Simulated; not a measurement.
# Effective band structure of GdMg3, part 2 of 2

How much of the parent's band structure survives the superstructure in GdMg3? Spin–orbit coupling is left out of the bands unless a step names it.

DFT, LDA+U, plane-wave PAW, default files, scalar-relativistic.

So far: Starting point; Effective bands.

### Step 2. Effective bands (continued)

Shapes are the site's partial DOS without matrix elements, which overweights lines from ligand s bands. Table of intensity, Mg L2,3 by emission energy less the core level's binding energy, zero at the Fermi level; read off at these points:

| emission energy less the core level's binding energy (eV) | intensity, Mg L2,3 (% of the unpolarised maximum) |
| --- | --- |
| -24.0 | 0.455 |
| -22.0 | 0.734 |
| -20.0 | 0.692 |
| -18.0 | 0.185 |
| -16.0 | 0.143 |
| -14.0 | 0.169 |
| -12.0 | 0.246 |
| -10.0 | 0.440 |
| -8.0 | 1.16 |
| -6.0 | 18.1 |
| -4.0 | 71.8 |
| -2.7 | 99.9 |
| -2.0 | 75.3 |
| 0.0 | 6.60 |

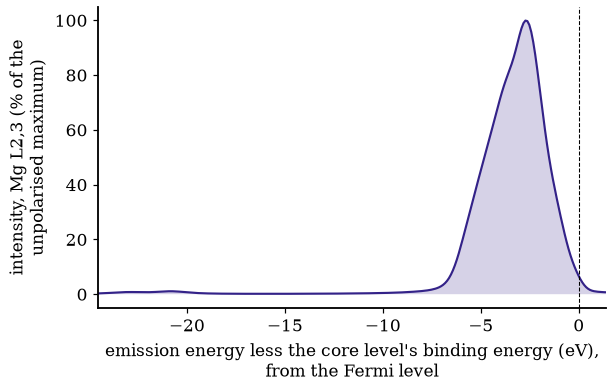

Intensity, Mg L2,3, plotted against emission energy less the core level's binding energy.

Window up to 3.1 eV. Shell moments, by row:

```csv
element,shell,occupied states an atom,centre of occupied part (eV),rms width of occupied part (eV),centre up to the window's top (eV),rms width up to the window's top (eV)
Gd,6s,1.107,-2.857,1.818,-1.419,2.423
Gd,5p,5.95,-21.93,1.125,-21.93,1.125
Gd,6p*,0.333,-1.28,1.194,1.031,1.803
Gd,5d,3.407,-1.446,1.136,0.2931,1.723
Gd,4f,7.008,-8.484,0.2919,-3.064,5.526
Mg,3s,1.111,-3.473,2.479,-2.31,3.175
Mg,3p*,0.2928,-0.9888,0.8556,1.2,1.595
```

The broadened DOS, unweighted empty DOS by E, zero at the Fermi level; read off at these points:

```
E (eV)  broadened DOS, unweighted empty DOS (states/eV/cell)
 -0.93                                                1.6e-5
 -0.62                                               0.00351
 -0.42                                                0.0453
 -0.12                                                 0.509
 -0.03                                                 0.817
  0.07                                                  1.15
  0.38                                                  1.92
  0.68                                                  2.43
  0.88                                                  2.73
  1.18                                                  3.53
  1.48                                                  3.27
  1.68                                                  3.25
  1.98                                                  4.43
  2.17                                                  6.67
  2.48                                                  13.8
```

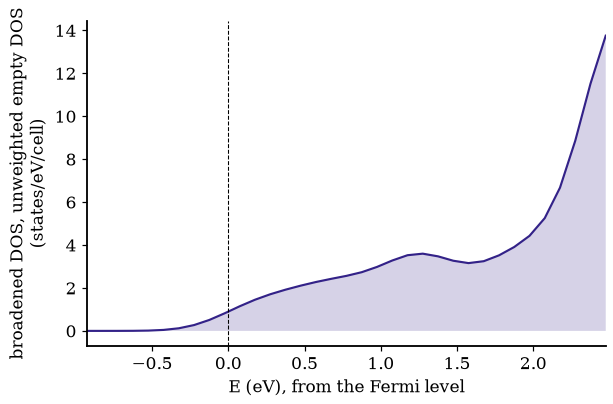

Broadened DOS, unweighted empty DOS against E.

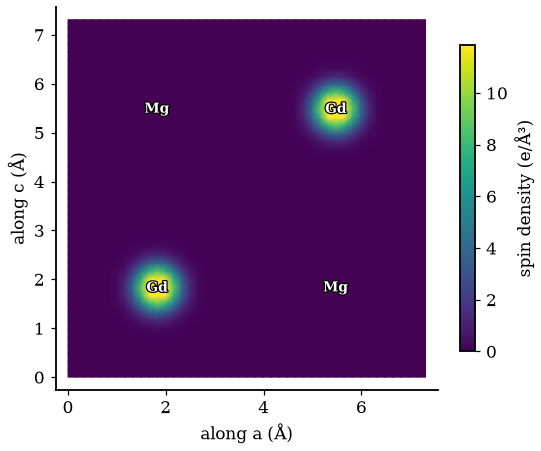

Spin density in the ac plane of the conventional cell at fractional y = 0.000, with atoms of Gd and Mg within 0.2 Å of it. The map starts off the cell's origin, so that atoms lie inside it.

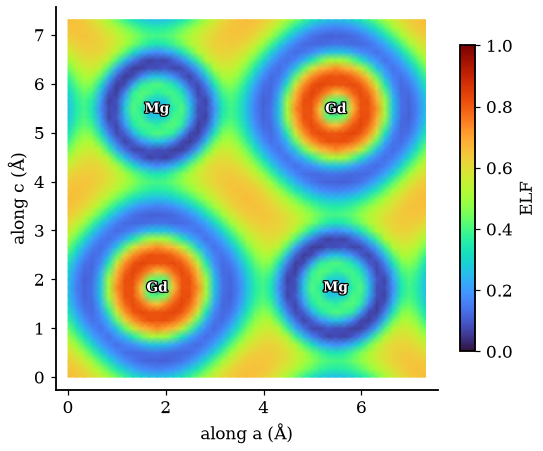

ELF in the ac plane of the conventional cell at fractional y = 0.000, with atoms of Gd and Mg within 0.2 Å of it. It is the smooth field of the valence electrons, not physical close to the nuclei. The map starts off the cell's origin, so that atoms lie inside it.

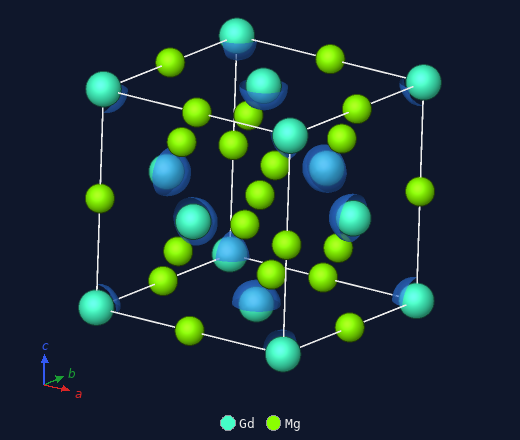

Surface of ELF = 0.76.

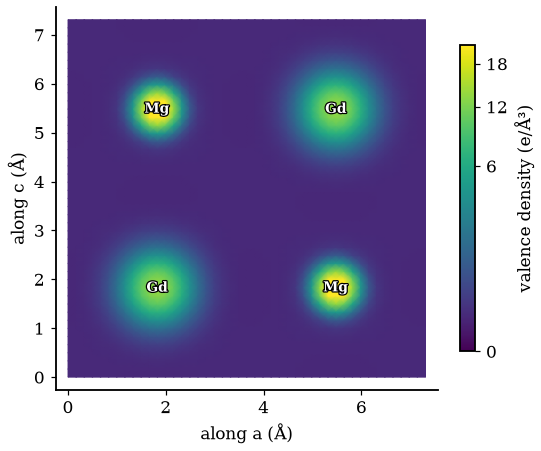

Valence density in the ac plane of the conventional cell at fractional y = 0.000, with atoms of Gd and Mg within 0.2 Å of it. It is the smooth field of the valence electrons, not physical close to the nuclei. The map starts off the cell's origin, so that atoms lie inside it. The colour scale is stretched toward low values.

The spectra weight each projected shell by its atomic cross section (Dirac–Hartree–Slater) and angular factor, for unpolarised light with the analyser at 60° from the beam. Broadening, on top of any smearing of the DOS itself: a Gaussian of 0.15 eV and a Lorentzian of 0.2 eV plus 0.08 times the binding energy (full widths), Fermi edge at 20 K. Curves are cut 10 eV under the photon energy, above any shell that the free atom's threshold puts out of reach, or at the lower edge of the window: 11.2 eV at 21.2 eV, 24.6 eV at 40.8 eV, 24.6 eV at 600 eV, 24.6 eV at 1486.7 eV and 24.6 eV at 5950 eV. A star in tables and legends marks shells that hold the states left over by the projection (5.3 % of the filled ones), a stand-in for orbitals that the files don't project on. Dipole terms alone, which is rough above 3 keV; no background, satellites or final-state effects.

Share of each shell in the spectrum's area (%), by photon energy:

```
shell  21.2 eV  40.8 eV  600 eV  1486.7 eV  5950 eV
Gd 6s      0.1      0.2     0.2        0.6      1.8
Gd 5p      0.0     57.3    10.7       33.0     79.6
Gd 5d     91.5     20.9     3.3        7.9      7.0
Gd 4f      4.8     18.6    84.6       56.6      9.6
Mg 3s      3.1      2.6     1.2        1.8      1.9
```

Cross sections used, in Mb an electron:

```
shell  21.2 eV  40.8 eV  600 eV  1486.7 eV  5950 eV
Gd 6s    0.013    0.017  7.4e-4     1.7e-4   1.4e-5
Gd 5p        -      1.1  0.0074     0.0019   1.2e-4
Gd 5d      3.8     0.69  0.0039     7.8e-4   1.8e-5
Gd 4f    0.093     0.31   0.049     0.0028   1.3e-5
Mg 3s     0.12    0.085  0.0013     1.8e-4   4.8e-6
```

States with weight above 0.08 nearest the zero at Γ of the zone, within the window kept, -8.5 to 3.0 eV (levels that the program groups as degenerate share a row):

```csv
E (eV),"weight, total",spin
-6.35,0.94,up
-6.20,0.93,down
-0.89,0.22,up
-0.48,0.16,down
0.57,0.16,up
1.17,0.13,down
1.84,0.10,down
1.94,0.21,down
2.60,0.79,down
2.86,0.59,down
```

States with weight above 0.08 nearest the zero at H of the zone, within the window kept, -8.5 to 3.0 eV (levels that the program groups as degenerate share a row):

```
E (eV)  weight, total  spin
 -8.48           0.76    up
 -8.47           0.74    up
 -0.89           0.10    up
  0.57           1.55    up
  1.17           1.65  down
  1.84           0.11  down
  1.94           0.94  down
  2.11           0.72    up
  2.60           0.73  down
  2.86           0.65  down
```

States with weight above 0.08 nearest the zero at N of the zone, within the window kept, -8.5 to 3.0 eV (levels that the program groups as degenerate share a row):

```
E (eV)  weight, total  spin
 -2.31           0.47    up
 -2.04           0.48  down
 -0.56           0.92    up
 -0.41           0.90  down
 -0.15           0.41    up
  0.26           0.41  down
  1.30           0.43    up
  1.47           0.10    up
  2.10           0.40  down
  2.25           0.09  down
```

States with weight above 0.08 nearest the zero at P of the zone, within the window kept, -8.5 to 3.0 eV (levels that the program groups as degenerate share a row):

```csv
E (eV),"weight, total",spin
-0.89,1.34,up
-0.48,1.38,down
0.57,0.14,up
1.17,0.11,down
1.84,0.40,down
1.94,0.93,down
2.11,1.11,up
2.44,0.50,up
2.60,0.74,down
2.86,0.88,down
```

At the Fermi level the DOS is 2.11 states/eV a cell.

### Step 3. What came out

```yaml
least_gap_of_the_main_run_on_its_meshes_and_path: under 0.05 eV or none
weight_of_the_stored_levels_near_the_edges_6_ev_each_way_at_most_held_by_levels_of_under_half_a_state: 47 %, in 14.5 levels a point
strongest_listed_peak_within_13_ev_of_the_zero_at_1486p7_ev: 8.5 eV binding, mostly Gd 4f
strongest_listed_peak_within_13_ev_of_the_zero_at_21p2_ev: 0.8 eV binding, mostly Gd 5d
gd_4f_centre_of_the_filled_part: -8.48 eV (7.0 states an atom)
```

What this shows: In GdMg3, 25 % of the unfolded weight of the stored levels near the edges (6 eV each way at most) lies in levels of weight 0.8 or more, which follow one band of the small cell, and 47 % in levels under 0.5; close or degenerate levels can share a band's weight without a visible splitting, and the cell has no clear gap on its mesh. At 21.2 eV the valence spectrum has its highest listed peak within 10.8 eV at 0.8 eV (Gd 5d). At 1486.7 eV the valence spectrum has its highest listed peak within 13 eV at 8.5 eV (Gd 4f). The shell named is the one with most of the intensity, cross sections included, not always the one with most states there. The state is magnetic, reached from one typed start; no other magnetic start was tried. Band theory can't give the multiplets or the screened and unscreened peaks that open f shells show in photoemission, so the f part is a rough guide. Spin–orbit coupling is left out, which matters for the heavy atoms here. The small cell is a construct: the lattice that results if the sites told apart by the superstructure are taken as alike. No such crystal need exist. Point labels of the unfolded spectra are those of the small cell's ideal zone; band tables of other cells use their own zones, and a strained cell shifts the points a little. In an ordered cell, fractional weights come from the new period, which folds the small cell's bands onto each other and mixes them.

The run (SCF, states at listed k-points, bands and DOS, LDA+U, spin-polarised, GdMg3, 4 atoms, k-mesh 8×8×8, cutoff 420 eV, dense mesh 12×12×12) took 9.4 s on 4 threads of Intel Xeon Platinum 8488C (Sapphire Rapids), shared host.

[Logs are printed without paths, hosts, clocks, repeated set-up lines and the standing remarks that a program may print on its own settings, such as how far it seeks lower states.]

[Hosts, paths, dates, database ids (printed as entryN), source tags and the programs' standing remarks are cut or masked in the printed files.]

[Maps of the electrostatic potential energy from the program leave out the sawtooth potential of an applied field or a dipole correction, so their vacuum need not be flat; work functions include it.]
